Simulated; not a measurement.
# Single-point calculation, with input and output: FeCo

- system: FeCo (P4/mmm, 2 atoms in the cell)
- method: DFT PBE, scalar-relativistic, plane waves, PAW, PAW set soft_1, spin-polarised

The structure derives from an entry of the Crystallography Open Database. Figures and captions count atoms from 1; the log counts them from 0 in places.

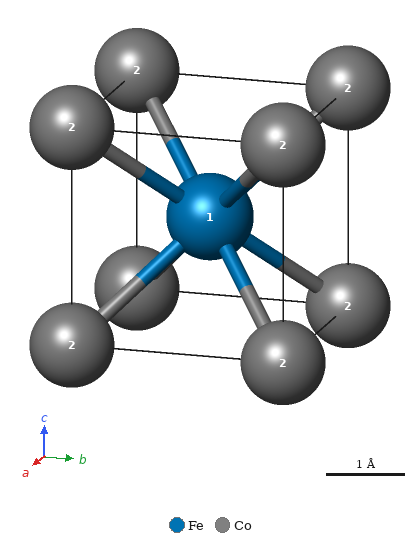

The structure (ball-and-stick view of the cell of the calculation, seen slightly off an axis; atoms are numbered from 1 in the order of the input). An atom can appear more than once, as a periodic image. Near neighbours in the periodic cell (some may lie outside the picture): Fe has 8 Co at 2.48 Å; Co has 8 Fe at 2.48 Å.

**Input file**
```yaml
crystal:
  lattice:
    - [2.8444238193, 0.0, 0.0]
    - [0.0, 2.8444238193, 0.0]
    - [0.0, 0.0, 2.9106988943]
  atoms:
    - { symbol: Fe, position: [0.5, 0.5, 0.5], spin: 3.09 }
    - { symbol: Co, position: [0.0, 0.0, 0.0], spin: 2.01 }
basis:
  ecutwfc: 520.0
kpoints:
  mp_grid: { grid: [16, 16, 16] }
hamiltonian:
  xc: pbe
  pseudopotentials: { kind: paw, paw: { folder: soft_1 } }
scf:
  occupations: { method: gaussian, width: 0.15 }
output:
  forces: true
  stress: true
  eigenvalues: true
  populations: true
  write_density: true
  write_potential: true
  elf: true
  volumetric_format: npy
magnetization:
  spin_polarized: true
```

Launch command:
```bash
dft run input.yaml --threads 2 --pin off --max-ram 4096MiB --backend cpu --events-out ev --progress --plain --runs-dir out
```

**Output**
```
Engine: dft, aarch64-unknown-linux-gnu
Pseudopotentials: kind: paw
Pseudopotential: Fe, paw, valence charge 16, recommended cutoff 420 eV (normal), [file]
Pseudopotential: Co, paw, valence charge 17, recommended cutoff 420 eV (normal), [file]
Functional definition: PBE
  parameter kappa = 0.804
  parameter beta = 0.06672455060314922
  exchange = pbe_x(kappa = kappa, mu = beta*pi^2/3)
  correlation = pbe_c(beta = beta)
Crystal: 2 atoms, lattice volume = 23.550 Å³
Basis set: ecut = 520 eV, 627 PW (Γ), exchange–correlation on 48×48×48 points (8 copies of the dense FFT grid, shifted against one another)
Bands: 24, of which v1, the nominal top of the filled ones, is band 17 counted from 1 (16 counted from 0)
Symmetry: 16 space group operations
Space group: P4/mmm (ITA 123), of the structure as read, at distance tolerance 2.9e-5 Å
Magnetic group: BNS 123.339 (UNI 999), of the structure as read, at distance tolerance 2.9e-5 Å
k-points: 405 of 4096
Non-local potential: Fe, projectors of the file, l = 0: 3, l = 1: 2, l = 2: 3, l = 3: 1
Non-local potential: Co, projectors of the file, l = 0: 3, l = 1: 2, l = 2: 3, l = 3: 1
PAW form: soft (Blöchl's): semilocal exchange-correlation on the pseudo side does not see the compensation charge
PAW one-centre angular grid: Fe, 590 points (default); XC on 64 Gauss nodes
PAW one-centre angular grid: Co, 590 points (default); XC on 64 Gauss nodes
Initial density: superposition of atomic densities (chi_scale 0.1, normalization cell)
Starting moments: Σ|m| = 5.1 μB on 2 of 2 sites
Initial wavefunctions: pseudopotential atomic-orbital guess
Functional: x = pbe(κ = 0.804, μ = 0.2195149727645171), c = pbe(β = 0.06672455060314922)
SCF iter   1: F=—  HF=-9606.361444 eV  |F-HF|=—  |Δ(HF+E_count)|=         —  Δρ=7.55e-2 (↑3.15e-2 ↓7.55e-2)  dr2=1.68e0  dr2_m=1.86e-1  M=4.770 μB ∫|m|=4.863 μB  β_m=0.30  ethr=3.10e-3  ⟨swp⟩=5.3  Hψ=72463  notcnv=0
Mixer restart at iter 1: flushing history
preconditioner: auto → none  [metal: Δε(μ)=0.004 eV  Ē_g=9.692 eV  σ=0.150 eV  W_gap=0.02  n_scr=6 (ndim 8)  ℏωp=31.5 eV  f_vac=0.000  D(μ)=0.93/eV (n_scr^D=6)  sad-step TF]
SCF iter   2: F=—  HF=-9605.781868 eV  |F-HF|=—  |Δ(HF+E_count)|=   5.80e-1  Δρ=3.68e-2 (↑2.13e-2 ↓3.68e-2)  dr2=2.12e-1  dr2_m=1.24e-1  M=4.770 μB ∫|m|=4.903 μB  β_m=0.37  ethr=3.10e-3  ⟨swp⟩=2.6  Hψ=34316  notcnv=0  defer=1464
SCF iter   3: F=—  HF=-9606.247512 eV  |F-HF|=—  |Δ(HF+E_count)|=   4.66e-1  Δρ=2.05e-2 (↑2.05e-2 ↓1.64e-2)  dr2=6.70e-2  dr2_m=4.82e-2  M=4.709 μB ∫|m|=4.893 μB  β_m=0.44  ethr=6.42e-4  ⟨swp⟩=2.2  Hψ=30145  notcnv=0  defer=1468
SCF iter   4: F=—  HF=-9606.534462 eV  |F-HF|=—  |Δ(HF+E_count)|=   2.87e-1  Δρ=2.50e-2 (↑1.81e-2 ↓2.50e-2)  dr2=2.61e-1  dr2_m=1.69e-2  M=4.660 μB ∫|m|=4.867 μB  β_m=0.39  ethr=2.03e-4  ⟨swp⟩=2.4  Hψ=38150  notcnv=0  defer=1466
SCF iter   5: F=—  HF=-9606.708336 eV  |F-HF|=—  |Δ(HF+E_count)|=   1.74e-1  Δρ=7.63e-3 (↑7.33e-3 ↓7.63e-3)  dr2=2.59e-2  dr2_m=2.63e-3  M=4.611 μB ∫|m|=4.853 μB  β_m=0.70  ethr=2.03e-4  ⟨swp⟩=2.0  Hψ=33017  notcnv=0  defer=1443
SCF iter   6: F=—  HF=-9606.781293 eV  |F-HF|=—  |Δ(HF+E_count)|=   7.30e-2  Δρ=7.33e-4 (↑7.33e-4 ↓7.27e-4)  dr2=1.90e-4  dr2_m=3.99e-5  M=4.563 μB ∫|m|=4.839 μB  β_m=0.71  ethr=7.86e-5  ⟨swp⟩=2.0  Hψ=33658  notcnv=0  defer=1436
SCF iter   7: F=—  HF=-9606.781381 eV  |F-HF|=—  |Δ(HF+E_count)|=   8.81e-5  Δρ=9.10e-4 (↑3.11e-4 ↓9.10e-4)  dr2=2.52e-4  dr2_m=3.24e-5  M=4.563 μB ∫|m|=4.840 μB  β_m=0.85  ethr=5.77e-7  ⟨swp⟩=2.0  Hψ=32398  notcnv=0  defer=1422
SCF iter   8: F=—  HF=-9606.781478 eV  |F-HF|=—  |Δ(HF+E_count)|=   9.64e-5  Δρ=1.42e-4 (↑1.01e-4 ↓1.42e-4)  dr2=6.96e-6  dr2_m=6.85e-7  M=4.561 μB ∫|m|=4.840 μB  β_m=0.84  ethr=5.77e-7  ⟨swp⟩=2.1  Hψ=24651  notcnv=0  defer=1424
SCF iter   9: F=—  HF=-9606.781476 eV  |F-HF|=—  |Δ(HF+E_count)|=   1.90e-6  Δρ=2.27e-5 (↑2.27e-5 ↓6.80e-6)  dr2=8.46e-8  dr2_m=2.91e-8  M=4.561 μB ∫|m|=4.840 μB  β_m=0.92  ethr=2.11e-8  ⟨swp⟩=2.1  Hψ=25276  notcnv=0  defer=1424
SCF iter  10: F=-9606.781476 eV  HF=-9606.781476 eV  |F-HF|=1.89e-9  |Δ(HF+E_count)|=   1.49e-8  Δρ=3.71e-6 (↑2.03e-6 ↓3.71e-6)  dr2=3.31e-9  dr2_m=1.10e-9  M=4.561 μB ∫|m|=4.840 μB  ethr=2.56e-10  ⟨swp⟩=9.7  Hψ=122546  notcnv=0
SCF 1 converged in 10 iterations: F = -9606.781476 eV  dr2 = 3.31e-9
  greatest PAW one-centre occupation: 1.001 electrons in one spin orbital (limit 2), on the Co atom at site 1 (counted from 0), in its partial waves of l = 1
```

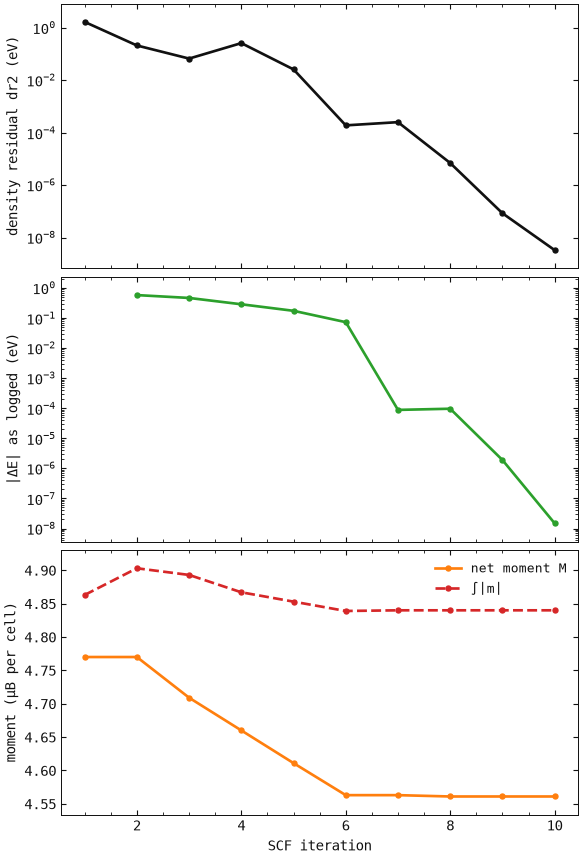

Convergence of the self-consistent field: density residual dr2, size of the energy change and magnetic moment against the SCF iteration. The residual comes down, with one marked jump up, by a factor of about 4, at step 4. The net moment goes from 4.8 to 4.6 μB per cell.

```
SCF converged after 10 iterations
Magnetization: 4.5610 μB (18.7805 up, 14.2195 down)
Absolute magnetization: 4.8420 μB (∫|ρ↑−ρ↓|, with the PAW one-centre terms)
Spin contamination: 0.0866 ħ² per cell (⟨S²⟩ above its minimum at these occupations)
Per-site moments (μB) at R_I (Å): [(2.835451719335483, 1.0240818616452425), (1.8373895774422748, 1.0240818616452425)]
Free energy (F): -9606.781476 eV
Harris-Foulkes:  -9606.781476 eV  (|F-HF|=1.89e-9)
Internal energy: -9606.766441 eV  (E = F + TS)
E sigma→0 (E₀):  -9606.773958 eV
Entropy (-TS):   -0.015035 eV (-7.517 meV/atom)
Fermi energy:    17.809026 eV
--- Per-component energies (eV) ---
  E_band       = -497.997627
  E_kinetic    = 618.361363
  E_local      = -4927.000038  (includes V_loc(G=0)·N_el)
  E_nonlocal   = 725.270656
  E_hartree    = 2112.472391
  E_xc         = -201.801556
  E_vxc        = -259.368047  (∫ρ·V_xc dr)
  E_paw        = -2954.173751  (= ΣΔE_a)
  E_vpaw       = -880.208691  (= ΣTr[D̂ρ^β])
  E_aug_tail   = -0.000921  (compensation charges beyond the density's cutoff)
  E_ewald      = -4979.894584
  E_smearing   = -0.015035  (= −TS)
  E_closure    = 0.000000  (closes the sum)
  Σ components = -9606.781476   (vs F -9606.781476, Δ=0.00e0)
--- Forces (eV/Å), atoms counted from 1 ---
  atom   1  Fe     0.00000000    -0.00000000    -0.00000000
  atom   2  Co    -0.00000000     0.00000000     0.00000000
  max |Σ_I F_I| component: 7.93e-29 eV/Å
--- Stress (GPa, compression-positive) ---
       -3.392538      -0.000000       0.000000
       -0.000000      -3.392538      -0.000000
        0.000000      -0.000000      -5.661918
  P = ⅓ Tr σ = -4.1490 GPa (-41.490 kbar)
--- Band table (eV; the first three rows and the last of 810) ---
  k-point 0 ↑: bands = ["-78.6375", "-71.1876", "-41.9002", "-41.8660", "-41.8660", "-37.1963", "-37.1877", "-37.1877", "8.8060", "12.4474", "12.5018", "14.6855", "14.6855", "14.7961", "15.7226", "15.8145", "16.8402", "16.8752", "16.8752", "26.0513", "26.9137", "26.9137", "31.8759", "32.3871"]
  k-point 1 ↑: bands = ["-78.6374", "-71.1874", "-41.9013", "-41.8658", "-41.8658", "-37.1982", "-37.1877", "-37.1877", "8.8819", "12.4771", "12.5318", "14.6873", "14.6873", "14.8149", "15.6917", "15.8231", "16.8193", "16.8193", "16.8199", "25.4794", "27.0507", "27.0507", "32.3596", "32.4114"]
  k-point 2 ↑: bands = ["-78.6372", "-71.1871", "-41.9042", "-41.8653", "-41.8653", "-37.2036", "-37.1876", "-37.1876", "9.1075", "12.5611", "12.6208", "14.6943", "14.6943", "14.8705", "15.6001", "15.8484", "16.6626", "16.6626", "16.7600", "24.1902", "27.4498", "27.4498", "32.4852", "33.2756"]
  k-point 404 ↓: bands = ["-76.3671", "-67.8528", "-39.7079", "-39.7030", "-39.7030", "-34.0052", "-34.0052", "-33.9931", "15.1773", "15.2310", "15.2310", "15.5620", "15.6251", "15.6251", "18.4243", "18.4936", "19.3048", "19.3558", "25.9276", "25.9276", "26.0839", "26.2750", "26.2750", "26.4462"]
--- Löwdin populations: 2 sites ---
  site symbol       q [e]    m [muB]
     0     Fe     15.7303     2.8967
     1     Co     16.7724     1.8259
  spilling = 0.015071 (of n_electrons = 33.000000)
```

**File populations.tsv**
```
# site	symbol	l	j	q_up	q_dn
# orbitals = lowdin
# n_electrons = 33.000000
# spilling = 0.015071
0	Fe	0_3S	-	0.993410	0.993898
0	Fe	0_4S	-	0.488686	0.502169
0	Fe	1_3P	-	2.998557	2.998353
0	Fe	2_3D	-	4.832823	1.922397
1	Co	0_3S	-	0.998965	0.999030
1	Co	0_4S	-	0.475101	0.500246
1	Co	1_3P	-	2.998697	2.998011
1	Co	2_3D	-	4.826351	2.975972
```

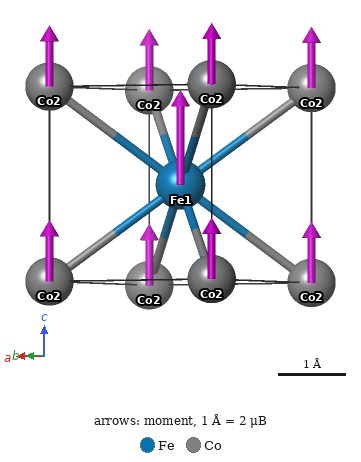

Magnetic moments of the sites as pink arrows (ball-and-stick view of the cell of the calculation, seen at an oblique angle; atoms are numbered from 1 in the order of the input); small moments hardly show. The run is collinear, so the axis drawn is arbitrary. Site moments: Fe1 (2.84 μB); Co2 (1.84 μB). They are counted near the atoms and needn't add up to the moment of the cell.

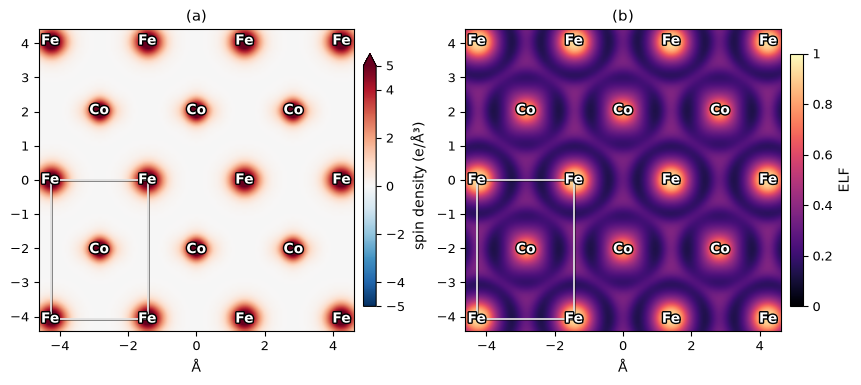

(a) spin density (up minus down); (b) ELF on the (011̄) plane of the conventional cell. The section cuts through Fe and Co sites. Fe–Co (2.48 Å): the ELF is about 0.25 at the midpoint; no shared electron pair. The strong features right at Fe and Co lie inside the PAW spheres (semicore, d or f shells) and say nothing about bonding. The cell of the calculation (2 atoms) carries 4.6 μB net. In a PAW calculation such maps are meaningful between the atoms, not at the nuclei.

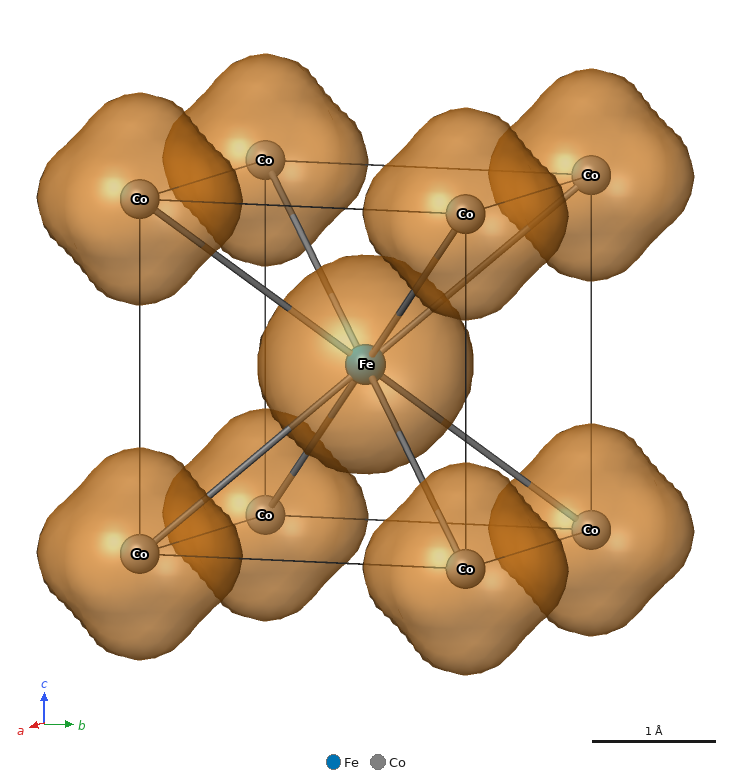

Isosurface of the spin density (up minus down) at +0.15 e/Å³ (orange), seen slightly off an axis. Sticks mark near contacts. The outline is the cell set on symmetry axes. The cell of the calculation (2 atoms) carries 4.6 μB net.

**Key numbers**

- outcome: converged
- space group (tolerance 0.01 Å): P4/mmm (123)
- electrons treated: 33
- free energy: −9606.7815 eV
- Fermi energy: 17.809 eV
- gap on the k-point mesh: none (metallic)
- net moment of the cell: 4.56 μB
- integrated absolute moment: 4.84 μB
- pressure: −4.15 GPa
- largest force (length of the vector): under 0.001 eV/Å
- hardware: 2 threads of Arm Neoverse V1, 24 GiB of memory available, shared host
- wall time: 28 s (CPU time 55 s)
- peak memory: 0.71 GiB

**Remarks**

The electronic state found may not be the lowest one.
